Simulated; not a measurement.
## TiO2 (P4_2/mnm): refractive index against wavelength

The refractive index of TiO2 (P4_2/mnm) along x below the direct gap (1.90 eV on the mesh) is read from one computed spectrum, n = √(Re ε). x, y and z are the Cartesian axes of the input cell.

Symmetry: P4_2/mnm, No. 136, tetragonal system. The conventional cell has a = 4.592 Å, b = 4.592 Å, c = 2.957 Å, α = 90.00°, β = 90.00°, γ = 90.00°. Ti on site a has 6 O at 1.95 to 1.98 Å as nearest neighbours. O on site f has 3 Ti at 1.95 to 1.98 Å as nearest neighbours.

Method: PBE, independent particles, k-mesh 6×6×8 with interpolation inside its cells, Gaussian parameter 0.1 eV.

Launch of the response step: `dft run input.yaml --threads 4 --pin off --max-ram 8192MiB --backend cpu --events-out ev --progress --plain --runs-dir out`. The run took 57 s, on 4 threads of Arm Neoverse N1, with other jobs on the host.

| wavelength (nm) | photon energy E (eV) | n |
| --- | --- | --- |
| 3000 | 0.413 | 2.7550 |
| 2000 | 0.620 | 2.7686 |
| 1550 | 0.800 | 2.7853 |
| 1310 | 0.946 | 2.8029 |
| 1064 | 1.165 | ? |

In the single-oscillator model n² − 1 = E₀E_d/(E₀² − E²), so 1/(n² − 1) = E₀/E_d − E²/(E₀E_d) is linear in E².

Working, on the rows shown:

| x = E² (eV²) | y = 1/(n² − 1) |
| --- | --- |
| 0.170801 | 0.151744 |
| 0.384302 | 0.150034 |
| 0.639837 | 0.147975 |
| 0.895757 | 0.145852 |

Means: x̄ = 0.52267, ȳ = 0.1489. Σ(x − x̄)(y − ȳ) = -0.002403, Σ(x − x̄)² = 0.2959. Slope = -0.002403 / 0.2959 = -0.008122; intercept = ȳ − slope · x̄ = 0.15315. Turned back into n, the line misses the rows shown by at most 0.00021.

Fill in the last column of the withheld row.

At x = 1.3578 the line gives y = 0.14212, that is 2.8349. The run gave 2.8364, so the extrapolation is off by 0.0015, 1.9 % of the range in the table.

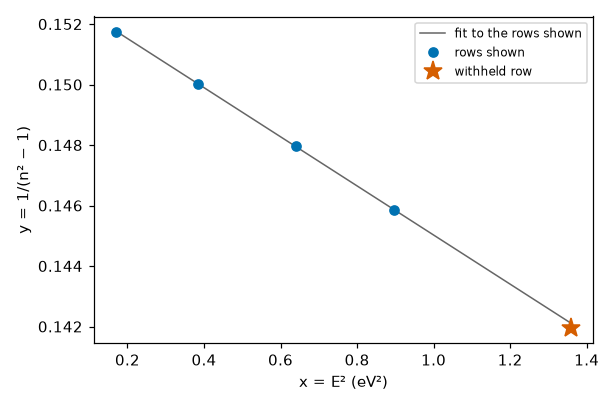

Refitted with all rows, the slope is -0.008261 and the intercept 0.15321. These give E₀ = √(intercept/−slope) = 4.31 eV and E_d = E₀/intercept = 28.1 eV; E₀ is 2.3 times the direct gap. The electronic limit at long wavelengths, without lattice vibrations, is n = √(1 + 1/intercept) = 2.744. Excitons are left out and so are local fields; PBE gaps are as a rule too small.
